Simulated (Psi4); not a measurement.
# wB97X/cc-pVDZ run of C2H6S (SMILES CSC)

What is the vertical singlet–triplet gap of C2H6S at wB97X/cc-pVDZ? 

The calculation is run with Psi4 1.11.

1 further run of the same task is left out (set aside as unsound or not needed).

**What was measured.**

NIST CCCBDB quotes, for the gas: dipole moment 1.5 D.

How close the calculation comes is told below.

## (1) The structure to begin with

C2H6S has 9 atoms, charge 0, and is taken as a singlet. SMILES: `CSC`. The shape is that of a PBE0-D4/def2-TZVP optimisation.

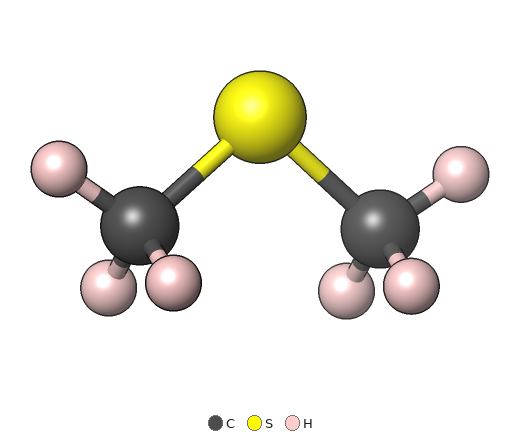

The structure, seen from a chosen angle (carbon dark grey, sulfur yellow, hydrogen pink).

## (2) A single-point energy at wB97X/cc-pVDZ

job.dat

```
memory 1.6 GB

molecule molecule1 {
  0 1
  C
  S 1 r2
  C 2 r3 1 a3
  H 1 r4 2 a4 3 d4
  H 1 r5 4 a5 2 d5
  H 1 r6 5 a6 4 d6
  H 3 r7 2 a7 1 d7
  H 3 r8 7 a8 2 d8
  H 3 r9 8 a9 7 d9

  r2 = 1.795249
  r3 = 1.795228
  a3 = 99.41978
  r4 = 1.091968
  a4 = 111.23488
  d4 = -61.27834
  r5 = 1.09044
  a5 = 108.70634
  d5 = 117.81037
  r6 = 1.091999
  a6 = 108.70764
  d6 = -119.31711
  r7 = 1.091924
  a7 = 111.23508
  d7 = 61.29429
  r8 = 1.090445
  a8 = 108.70367
  d8 = -117.81096
  r9 = 1.091982
  a9 = 108.70535
  d9 = 119.31639
  symmetry c1
  no_reorient
  no_com
}

set {
  basis                cc-pVDZ
  puream               true
  e_convergence        1e-09
  d_convergence        1e-08
  scf_type             pk
  dft_radial_points    99
  dft_spherical_points 590
}

e_tot, wfn = energy('wb97x', return_wfn=True)
oeprop(wfn, 'MULLIKEN_CHARGES', 'WIBERG_LOWDIN_INDICES', 'QUADRUPOLE', title='WB97X')
print_variables()
```

Command:

```
$ psi4 job.dat job.out -n 1
```

job.out:

```text
[...]
  Running in c1 symmetry.
[...]
  Nuclear repulsion =  111.397048182092632
[...]
  Multiplicity = 1
[...]
  Nalpha       = 17
  Nbeta        = 17
[...]
    Number of basis functions: 76
[...]
   @RKS iter   1:  -477.88796147913888   -4.15772e-01   5.49608e-03 ADIIS/DIIS
[...]
   @RKS iter  10:  -477.98765134701301   -1.05160e-11   3.98580e-09 DIIS
[...]
    Orbital Energies [Eh]
    ---------------------
    Doubly Occupied:
       1A    -88.841170     2A    -10.290911     3A    -10.290884
       4A     -8.016960     5A     -5.980621     6A     -5.976093
       7A     -5.968293     8A     -0.931955     9A     -0.833027
      10A     -0.715656    11A     -0.551232    12A     -0.549940
      13A     -0.530641    14A     -0.512658    15A     -0.461987
      16A     -0.407977    17A     -0.313436
[...]
  @RKS Final Energy:  -477.98765134701301
   => Energetics <=
    Nuclear Repulsion Energy =            111.3970481820926324
    One-Electron Energy =                -877.3553726260854546
    Two-Electron Energy =                 316.3199583137456443
    DFT Exchange-Correlation Energy =     -28.3492852167657929
    Empirical Dispersion Energy =           0.0000000000000000
    VV10 Nonlocal Energy =                  0.0000000000000000
    Total Energy =                       -477.9876513470130135
[...]
 Multipole Moments:
 ------------------------------------------------------------------------------------
     Multipole            Electronic (a.u.)      Nuclear  (a.u.)        Total (a.u.)
 ------------------------------------------------------------------------------------
 L = 1.  Multiply by 2.5417464519 to convert [e a0] to [Debye]
 Dipole X            :          0.0000125            0.0000137            0.0000262
 Dipole Y            :          2.9477570           -3.4228800           -0.4751230
 Dipole Z            :          2.4989700           -2.9017455           -0.4027755
 Magnitude           :                                                    0.6228724
 L = 2.  Multiply by 1.3450342976 to convert [e a0^2] to [Debye ang]
 Quadrupole XX       :        -32.4281757           11.3812930          -21.0468827
 Quadrupole XY       :         -0.0003670            0.0004399            0.0000728
[...]
  Mulliken Charges: (a.u.)
   Center  Symbol    Alpha    Beta     Spin     Total
       1     C     3.07115  3.07115  0.00000 -0.14231
       2     S     8.04302  8.04302  0.00000 -0.08604
       3     C     3.07114  3.07114  0.00000 -0.14229
       4     H     0.47057  0.47057  0.00000  0.05886
       5     H     0.46620  0.46620  0.00000  0.06761
       6     H     0.47057  0.47057  0.00000  0.05886
       7     H     0.47057  0.47057  0.00000  0.05885
       8     H     0.46620  0.46620  0.00000  0.06760
       9     H     0.47057  0.47057  0.00000  0.05886
   Total alpha = 17.00000, Total beta = 17.00000, Total charge =  0.00000
[...]
```

Run time: 23 s. Hardware: 1 thread of AMD EPYC 7R43 (Zen 3), shared host; peak memory 0.93 GiB.

## (3) The triplet: energy and gradient at U-wB97X/cc-pVDZ

c2h6s.json

```json
{
  "schema_name": "qcschema_input",
  "schema_version": 1,
  "molecule": {
    "schema_name": "qcschema_molecule",
    "schema_version": 2,
    "symbols": ["C", "S", "C", "H", "H", "H", "H", "H", "H"],
    "geometry": [-0.89743094, 1.97835428, -1.38422439, 1.56185864, -0.35035522, -1.57981104, 0.98757087, -2.00953476, 1.32299726, -2.76145679, 1.09452937, -1.33546945, -0.76477216, 3.14828372, -3.0753403, -0.65649086, 3.18248777, 0.27419926, -0.8962971, -2.85121878, 1.34265041, 2.38634615, -3.51734724, 1.45017583, 1.20810191, -0.76307141, 2.95269707],
    "molecular_charge": 0,
    "molecular_multiplicity": 3,
    "fix_symmetry": "c1"
  },
  "driver": "gradient",
  "model": {
    "method": "wb97x",
    "basis": "cc-pVDZ"
  },
  "keywords": {
    "reference": "uks",
    "puream": true,
    "e_convergence": 1e-09,
    "d_convergence": 1e-08,
    "scf_type": "pk",
    "dft_radial_points": 99,
    "dft_spherical_points": 590,
    "maxiter": 200,
    "scf_properties": ["WIBERG_LOWDIN_INDICES", "LOWDIN_CHARGES", "MAYER_INDICES"]
  }
}
```

Command:

```
$ psi4 --qcschema c2h6s.json -n 1 --memory 1600MB
```

stdout, cut to the lines that bear on the results:

```text
[...]
  Running in c1 symmetry.
[...]
  Nuclear repulsion =  111.397065927313164
[...]
  Multiplicity = 3
[...]
  Nalpha       = 18
  Nbeta        = 16
[...]
    Number of basis functions: 76
[...]
   @UKS iter   1:  -477.64340040617367   -1.71210e-01   6.41327e-03 DIIS/ADIIS
[...]
   @UKS iter  13:  -477.77866951090994   -2.78533e-12   4.18945e-09 DIIS
[...]
   @S^2 Observed:                2.005577359E+00
[...]
  @UKS Final Energy:  -477.77866951090994
   => Energetics <=
    Nuclear Repulsion Energy =            111.3970659273131645
    One-Electron Energy =                -876.4760919375844423
    Two-Electron Energy =                 315.6461608173438549
    DFT Exchange-Correlation Energy =     -28.3458043179825445
    Empirical Dispersion Energy =           0.0000000000000000
    VV10 Nonlocal Energy =                  0.0000000000000000
    Total Energy =                       -477.7786695109099355
[...]
 Multipole Moments:
 ------------------------------------------------------------------------------------
     Multipole            Electronic (a.u.)      Nuclear  (a.u.)        Total (a.u.)
 ------------------------------------------------------------------------------------
 L = 1.  Multiply by 2.5417464519 to convert [e a0] to [Debye]
 Dipole X            :          2.7735227           -3.1025308           -0.3290081
 Dipole Y            :         -0.6121972            0.6846892            0.0724920
 Dipole Z            :         -2.8327494            3.1688697            0.3361203
 Magnitude           :                                                    0.4758974
[...]
  -Total Gradient:
     Atom            X                  Y                   Z
    ------   -----------------  -----------------  -----------------
       1        0.036943288600    -0.021991015824    -0.019817775111
       2       -0.080432780776     0.017760574115     0.082143948352
       3        0.022314157353     0.008876205652    -0.040762069138
       4        0.011999521850     0.002347959883    -0.003812004474
       5       -0.004205004581     0.001109068583     0.004056634497
       6        0.003113387812    -0.006454653397    -0.010589057026
       7        0.011613012901     0.003231466229    -0.004401445980
       8       -0.004012537722     0.000698614498     0.004335935639
       9        0.002704962669    -0.005586612988    -0.011192999026
[...]
```

Run time: 51 s. Hardware: 1 thread of AMD EPYC 7R43 (Zen 3), shared host; peak memory 0.94 GiB.

## (4) Summary of results

At wB97X/cc-pVDZ:

```
                                        quantity          value
                           singlet: total energy  -477.98765 Eh
                          singlet: dipole moment         1.58 D
                            singlet: HOMO energy       -8.53 eV
                            singlet: LUMO energy        3.78 eV
                          singlet: HOMO–LUMO gap       12.31 eV
                           triplet: total energy  -477.77867 Eh
                          triplet: dipole moment         1.21 D
     triplet: HOMO energy (highest over α and β)       -2.93 eV
      triplet: LUMO energy (lowest over α and β)       -1.80 eV
                                   triplet: ⟨S²⟩          2.006
               triplet: largest force on an atom     5.982 eV/Å
vertical energy of the triplet above the singlet       5.687 eV
```

At this shape the triplet lies 5.69 eV (131 kcal/mol) above the singlet. Mulliken charges (singlet) run from -0.14 on C1 to +0.07 on H5. At wB97X/cc-pVDZ: The measured dipole moment is 1.50 D (NIST CCCBDB); the computed value is 0.08 D (6 %) too high.
